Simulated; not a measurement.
# C monolayer: how its atoms lie

C monolayer; a = 2.445 Å in the plane. This is the relaxed structure, by LDA.

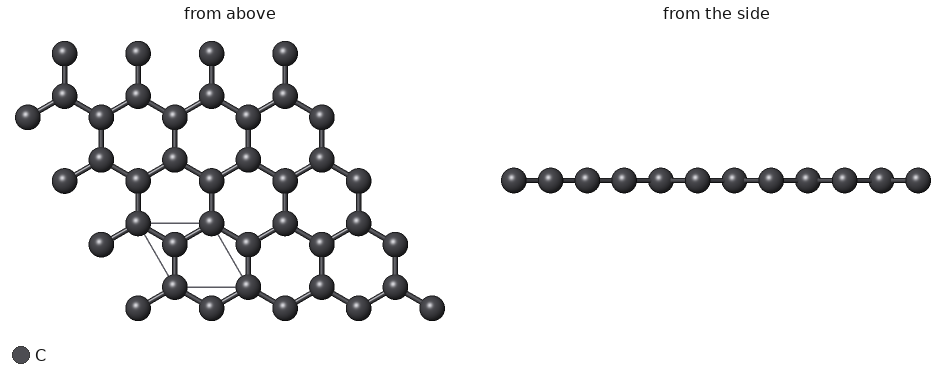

All atoms lie in one plane. Each C has three C neighbours, 1.41 Å away, in a flat triangle.

The run (cell relaxation, LDA, C, 2 atoms, k-mesh 15×15×1, cutoff 420 eV) took 4.6 s on 4 threads of Arm Neoverse V1, shared host.
